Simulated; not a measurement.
# SiB2H6: single points with varied inputs

How do the results and run time of SiB2H6 respond when the settings are drawn wide?

Program: an electronic-structure code, Gaussian basis. Level of theory: the settings change from run to run. These are calculated values, not measurements.

### 1 The molecule

An earlier PBE0-D4 in a triple-zeta def2 set relaxation fixed the geometry.

SMILES `BB[SiH3]`, 9 atoms, charge 0, spin multiplicity 1.

Atoms are counted from 1 here; the program's logs count them from 0.

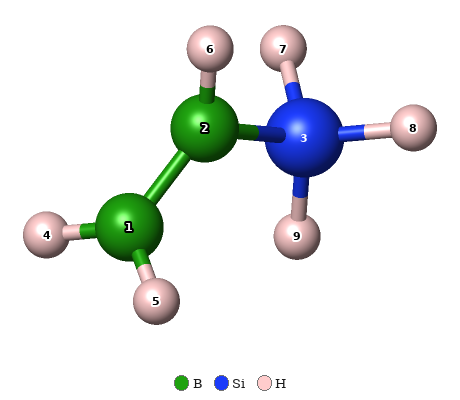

The geometry (boron green, silicon blue, hydrogen pink); atoms are numbered from 1 in the order of the file.

### 2 HSE06/6-31G*

Set apart from the defaults: atoms shaken by 0.08 Å, D4 dispersion, high accuracy.

Input file in.yaml:

```yaml
crystal:
  periodic: [false, false, false]
  atoms:
    - {symbol: B, position_ang: [-1.309139, 1.032456, -0.804382]}
    - {symbol: B, position_ang: [0.209086, 0.561363, -0.526015]}
    - {symbol: Si, position_ang: [0.776016, -0.903957, 0.896447]}
    - {symbol: H, position_ang: [-1.838165, 0.432872, -1.441262]}
    - {symbol: H, position_ang: [-1.604963, 1.794219, -0.137143]}
    - {symbol: H, position_ang: [1.290844, 1.088544, -1.175423]}
    - {symbol: H, position_ang: [1.475857, -2.103408, -0.023609]}
    - {symbol: H, position_ang: [1.643803, -0.234077, 1.741318]}
    - {symbol: H, position_ang: [-0.371172, -1.615690, 1.340295]}
basis:
  gaussian: {orbitals: "6-31G*"}
hamiltonian: {xc: {name: HSE06}, dispersion: d4}
accuracy: high
```

Command:

```sh
$ dft run in.yaml --threads 2 --pin off --events-out ev --progress --plain --max-ram 4352MiB
```

Standard output:

```text
Functional definition: HSE06
  name "HSE06"
  cite "Heyd, Scuseria & Ernzerhof, J. Chem. Phys. 118, 8207 (2003) doi:10.1063/1.1564060"
  cite "Krukau, Vydrov, Izmaylov & Scuseria, J. Chem. Phys. 125, 224106 (2006) doi:10.1063/1.2404663"
  cite "Heyd & Scuseria, J. Chem. Phys. 120, 7274 (2004) doi:10.1063/1.1668634"
  cite "Ernzerhof & Perdew, J. Chem. Phys. 109, 3313 (1998) doi:10.1063/1.476928"
  cite "Perdew, Burke & Ernzerhof, Phys. Rev. Lett. 77, 3865 (1996) doi:10.1103/PhysRevLett.77.3865"
  parent pbe
  parameter a = 0.25
  parameter omega = 0.11/bohr
  # The whole range is PBE's own exchange, as in plane waves. The composition of these papers is wPBEh.
  exchange = pbe_x - a*pbe_x_sr(omega) + a*exact_x_sr(omega)
  correlation = pbe_c
1406 factors; integrals over basis functions are off by at most 3.5e-9 eV
101 factors; integrals over basis functions are off by at most 2.7e-9 eV
mean field evaluation 1: about -9316.3437 eV, gradient 1.9e1 eV
mean field evaluation 2: about -9316.8526 eV, gradient 1.5e1 eV
mean field evaluation 4: about -9317.7443 eV, gradient 5.5e-1 eV
mean field evaluation 8: about -9317.7396 eV, gradient 1.1e-2 eV
mean field evaluation 16: about -9317.7396 eV, gradient 8.8e-7 eV
mean field -9317.73960780 eV, -342.4206147959 hartree, gradient 7.0e-8 eV, S^2 0.000000; 0 other end points of the search recorded, 0 dependent functions left out
reference -9317.73961134 eV, -342.4206149260 hartree; 15, 15 occupied and 46, 46 virtual orbitals, 1406 factors
Total energy: -9317.84924969 eV, -342.4246440611 hartree
```

It took 1.5 s on 2 threads of INTEL XEON PLATINUM 8581C at 2.10GHz, shared host.

### 3 BLYP/ANO-RCC-VTZP

Options: density fitting with def2-universal-jkfit, D4 dispersion, relativity set to scalar.

Input file in.yaml:

```yaml
crystal:
  periodic: [false, false, false]
  atoms:
    - {symbol: B, position_ang: [-1.223492, 0.956186, -0.749963]}
    - {symbol: B, position_ang: [0.327521, 0.568608, -0.579942]}
    - {symbol: Si, position_ang: [0.742637, -0.902988, 0.748655]}
    - {symbol: H, position_ang: [-1.939692, 0.375726, -1.519536]}
    - {symbol: H, position_ang: [-1.755695, 1.764263, -0.038719]}
    - {symbol: H, position_ang: [1.280647, 1.033506, -1.134736]}
    - {symbol: H, position_ang: [1.445531, -2.005386, 0.033436]}
    - {symbol: H, position_ang: [1.656729, -0.356483, 1.791138]}
    - {symbol: H, position_ang: [-0.445686, -1.479731, 1.432468]}
basis:
  gaussian: {orbitals: ANO-RCC-VTZP, fitting: {mean_field: def2-universal-jkfit}}
hamiltonian: {xc: {name: BLYP}, dispersion: d4, pseudopotentials: {relativity: scalar}}
```

The command is unchanged.

Standard output:

```text
Functional definition: BLYP
  name "BLYP"
  cite "Becke, Phys. Rev. A 38, 3098 (1988) doi:10.1103/PhysRevA.38.3098"
  cite "Lee, Yang & Parr, Phys. Rev. B 37, 785 (1988) doi:10.1103/PhysRevB.37.785"
  parameter beta = 0.0042
  parameter a = 0.04918
  parameter b = 0.132
  parameter c = 0.2533
  parameter d = 0.349
  exchange = b88_x(beta = beta)
  correlation = lyp_c(a = a, b = b, c = c, d = d)
386 factors; integrals over basis functions are off by at most 9.4e-1 eV
mean field evaluation 1: about -9339.1187 eV, gradient 3.1e1 eV
mean field evaluation 2: about -9339.2228 eV, gradient 3.0e1 eV
mean field evaluation 4: about -9342.6822 eV, gradient 1.3e0 eV
mean field evaluation 8: about -9342.6886 eV, gradient 3.0e-2 eV
mean field -9342.68860454 eV, -343.3374735149 hartree, gradient 4.8e-5 eV, S^2 0.000000; 0 other end points of the search recorded, 0 dependent functions left out
reference -9342.68898575 eV, -343.3374875241 hartree; 15, 15 occupied and 163, 163 virtual orbitals, 386 factors
Total energy: -9342.99405232 eV, -343.3486985140 hartree
Relativity: scalar
```

It took 2.1 s on 2 threads of INTEL XEON PLATINUM 8581C at 2.10GHz, shared host.

### 4 SPW92/cc-pVTZ-DK

Set apart from the defaults: multiplicity 3, coordinates scaled by 1.25.

Input file in.yaml:

```yaml
crystal:
  periodic: [false, false, false]
  atoms:
    - {symbol: B, position_ang: [-1.529366, 1.195233, -0.937454]}
    - {symbol: B, position_ang: [0.409401, 0.710760, -0.724927]}
    - {symbol: Si, position_ang: [0.928296, -1.128736, 0.935818]}
    - {symbol: H, position_ang: [-2.424615, 0.469657, -1.899420]}
    - {symbol: H, position_ang: [-2.194618, 2.205329, -0.048399]}
    - {symbol: H, position_ang: [1.600809, 1.291882, -1.418420]}
    - {symbol: H, position_ang: [1.806913, -2.506733, 0.041795]}
    - {symbol: H, position_ang: [2.070911, -0.445603, 2.238923]}
    - {symbol: H, position_ang: [-0.557108, -1.849663, 1.790585]}
basis:
  gaussian: {orbitals: cc-pVTZ-DK}
magnetization: {spin_polarized: true, initial_magnetization: 2}
hamiltonian: {xc: {name: SPW92}}
output: {forces: true}
```

Same command.

Standard output (excerpt; [...] marks lines left out):

```text
Functional definition: SPW92
  name "SPW92"
  cite "Dirac, Proc. Camb. Phil. Soc. 26, 376 (1930) doi:10.1017/S0305004100016108"
  cite "Slater, Phys. Rev. 81, 385 (1951) doi:10.1103/PhysRev.81.385"
  cite "Perdew & Wang, Phys. Rev. B 45, 13244 (1992) doi:10.1103/PhysRevB.45.13244"
[...]
1055 factors; their error is unknown
[...]
mean field -9285.82366621 eV, -341.2477255757 hartree, gradient 1.7e-5 eV, S^2 2.006271; 6 other end points of the search recorded, 0 dependent functions left out
[...]
reference -9285.82371263 eV, -341.2477272819 hartree; 16, 14 occupied and 162, 164 virtual orbitals, 1055 factors
Total energy: -9285.82371263 eV, -341.2477272819 hartree
Relativity: scalar
Atom 0 at    -1.529366     1.195233    -0.937454 Å, force    -1.307149    -0.450492     0.534418 eV/Å
Atom 1 at     0.409401     0.710760    -0.724927 Å, force     0.707992     1.091141    -0.775015 eV/Å
Atom 2 at     0.928296    -1.128736     0.935818 Å, force     0.012714    -1.072899     0.545279 eV/Å
Atom 3 at    -2.424615     0.469657    -1.899420 Å, force     2.098708     1.276627     2.147897 eV/Å
Atom 4 at    -2.194618     2.205329    -0.048399 Å, force     1.805833    -1.841509    -2.108842 eV/Å
Atom 5 at     1.600809     1.291882    -1.418420 Å, force    -2.621845    -1.248445     1.771753 eV/Å
Atom 6 at     1.806913    -2.506733     0.041795 Å, force    -1.159811     1.911129     1.235307 eV/Å
Atom 7 at     2.070911    -0.445603     2.238923 Å, force    -1.727726    -0.845726    -2.036050 eV/Å
Atom 8 at    -0.557108    -1.849663     1.790585 Å, force     2.191283     1.180172    -1.314748 eV/Å
Dipole moment:     0.066685    -0.180116     0.194647 e Å
```

It took 4.7 s on 2 threads of INTEL XEON PLATINUM 8581C at 2.10GHz, shared host; peak memory 0.42 GiB.

Largest force 3.402 eV/Å, dipole 1.31 D, ⟨S²⟩ 2.006.

### 5 r2SCAN0/cc-pVTZ-DK

This run has charge +1, multiplicity 2, atoms shaken by 0.15 Å.

Input file in.yaml:

```yaml
crystal:
  periodic: [false, false, false]
  atoms:
    - {symbol: B, position_ang: [-1.211463, 0.799251, -0.993963]}
    - {symbol: B, position_ang: [0.574822, 0.441609, -0.407622]}
    - {symbol: Si, position_ang: [0.682261, -0.763601, 1.009324]}
    - {symbol: H, position_ang: [-1.822807, 0.093352, -1.591484]}
    - {symbol: H, position_ang: [-1.762214, 1.705476, 0.135033]}
    - {symbol: H, position_ang: [1.521592, 1.033992, -1.515473]}
    - {symbol: H, position_ang: [1.337875, -1.929565, -0.129506]}
    - {symbol: H, position_ang: [1.443671, -0.182765, 1.780130]}
    - {symbol: H, position_ang: [-0.799563, -1.513645, 1.350445]}
basis:
  gaussian: {orbitals: cc-pVTZ-DK}
total_charge: 1
magnetization: {spin_polarized: true, initial_magnetization: 1}
hamiltonian: {xc: {name: r2SCAN0}}
output: {forces: true}
```

The command is unchanged.

Standard output (excerpt; [...] marks lines left out):

```text
Functional definition: r2SCAN0
  name "r2SCAN0"
  cite "Bursch, Neugebauer, Ehlert & Grimme, J. Chem. Phys. 156, 134105 (2022) doi:10.1063/5.0086040"
  cite "Furness, Kaplan, Ning, Perdew & Sun, J. Phys. Chem. Lett. 11, 8208 (2020) doi:10.1021/acs.jpclett.0c02405"
  cite "Furness, Kaplan, Ning, Perdew & Sun, J. Phys. Chem. Lett. 11, 9248 (2020) doi:10.1021/acs.jpclett.0c03077"
  parent r2scan
[...]
1071 factors; their error is unknown
[...]
mean field -9327.54022005 eV, -342.7807806529 hartree, gradient 8.8e-5 eV, S^2 0.762316; 0 other end points of the search recorded, 0 dependent functions left out
[...]
reference -9327.54023317 eV, -342.7807811351 hartree; 15, 14 occupied and 163, 164 virtual orbitals, 1071 factors
Total energy: -9327.54023317 eV, -342.7807811351 hartree
Relativity: scalar
Atom 0 at    -1.211463     0.799251    -0.993963 Å, force     0.665385     2.663564     5.214897 eV/Å
Atom 1 at     0.574822     0.441609    -0.407622 Å, force     0.901040     2.997793    -5.370527 eV/Å
Atom 2 at     0.682261    -0.763601     1.009324 Å, force    -6.517283    -8.086371    -4.983051 eV/Å
Atom 3 at    -1.822807     0.093352    -1.591484 Å, force    -0.880503    -1.268652    -1.681742 eV/Å
Atom 4 at    -1.762214     1.705476     0.135033 Å, force     1.659695    -1.751691    -2.951497 eV/Å
Atom 5 at     1.521592     1.033992    -1.515473 Å, force    -2.488275    -1.209708     2.722142 eV/Å
Atom 6 at     1.337875    -1.929565    -0.129506 Å, force    -0.655491     1.870719     1.619728 eV/Å
Atom 7 at     1.443671    -0.182765     1.780130 Å, force     4.971946     3.421531     5.554701 eV/Å
Atom 8 at    -0.799563    -1.513645     1.350445 Å, force     2.343485     1.362816    -0.124650 eV/Å
Dipole moment:    -0.214397     0.372591    -0.329881 e Å
```

Wall time 5.5 s (2 threads of INTEL XEON PLATINUM 8581C at 2.10GHz, shared host); peak memory 0.45 GiB.

Largest force 11.519 eV/Å, ⟨S²⟩ 0.762.

### 6 rPW86-PBE/x2c-TZVPPall

Set apart from the defaults: a grid of angular degree 47.

Input file in.yaml:

```yaml
crystal:
  periodic: [false, false, false]
  atoms:
    - {symbol: B, position_ang: [-1.223492, 0.956186, -0.749963]}
    - {symbol: B, position_ang: [0.327521, 0.568608, -0.579942]}
    - {symbol: Si, position_ang: [0.742637, -0.902988, 0.748655]}
    - {symbol: H, position_ang: [-1.939692, 0.375726, -1.519536]}
    - {symbol: H, position_ang: [-1.755695, 1.764263, -0.038719]}
    - {symbol: H, position_ang: [1.280647, 1.033506, -1.134736]}
    - {symbol: H, position_ang: [1.445531, -2.005386, 0.033436]}
    - {symbol: H, position_ang: [1.656729, -0.356483, 1.791138]}
    - {symbol: H, position_ang: [-0.445686, -1.479731, 1.432468]}
basis:
  gaussian: {orbitals: x2c-TZVPPall, final_grid: {core_spheres: 20, valence_spheres: 16, degree: 47}}
hamiltonian: {xc: {name: rPW86-PBE}}
output: {forces: true}
```

Same command.

Standard output (excerpt; [...] marks lines left out):

```text
Functional definition: rPW86-PBE
  name "rPW86-PBE"
  cite "Murray, Lee & Langreth, J. Chem. Theory Comput. 5, 2754 (2009) doi:10.1021/ct900365q"
  cite "Perdew, Burke & Ernzerhof, Phys. Rev. Lett. 77, 3865 (1996) doi:10.1103/PhysRevLett.77.3865"
  parent pbe
[...]
996 factors; their error is unknown
[...]
mean field -9356.14094200 eV, -343.8318377986 hartree, gradient 1.9e-5 eV, S^2 0.000000; 0 other end points of the search recorded, 0 dependent functions left out
[...]
reference -9356.14107090 eV, -343.8318425355 hartree; 15, 15 occupied and 173, 173 virtual orbitals, 996 factors
Total energy: -9356.14107090 eV, -343.8318425355 hartree
Relativity: scalar
Atom 0 at    -1.223492     0.956186    -0.749963 Å, force     0.178264    -0.040494     0.015838 eV/Å
Atom 1 at     0.327521     0.568608    -0.579942 Å, force    -0.164979     0.132033    -0.103329 eV/Å
Atom 2 at     0.742637    -0.902988     0.748655 Å, force    -0.010120    -0.027792     0.027096 eV/Å
Atom 3 at    -1.939692     0.375726    -1.519536 Å, force    -0.024157     0.016532     0.008523 eV/Å
Atom 4 at    -1.755695     1.764263    -0.038719 Å, force    -0.026735    -0.004725    -0.013579 eV/Å
Atom 5 at     1.280647     1.033506    -1.134736 Å, force     0.002633    -0.019822     0.018344 eV/Å
Atom 6 at     1.445531    -2.005386     0.033436 Å, force     0.032302    -0.046444    -0.023629 eV/Å
Atom 7 at     1.656729    -0.356483     1.791138 Å, force     0.040372     0.016128     0.043297 eV/Å
Atom 8 at    -0.445686    -1.479731     1.432468 Å, force    -0.027581    -0.025415     0.027440 eV/Å
Dipole moment:     0.043177     0.027954    -0.031749 e Å
```

Run time: 2.4 s. Hardware: 2 threads of INTEL XEON PLATINUM 8581C at 2.10GHz, shared host.

Largest force 0.235 eV/Å, dipole 0.29 D.

(Part 1 of 2 ends here.)

Hardware used for the timed runs behind this: 2 threads of Intel Xeon Platinum 8581C. The machines were shared, and the program was a development build.
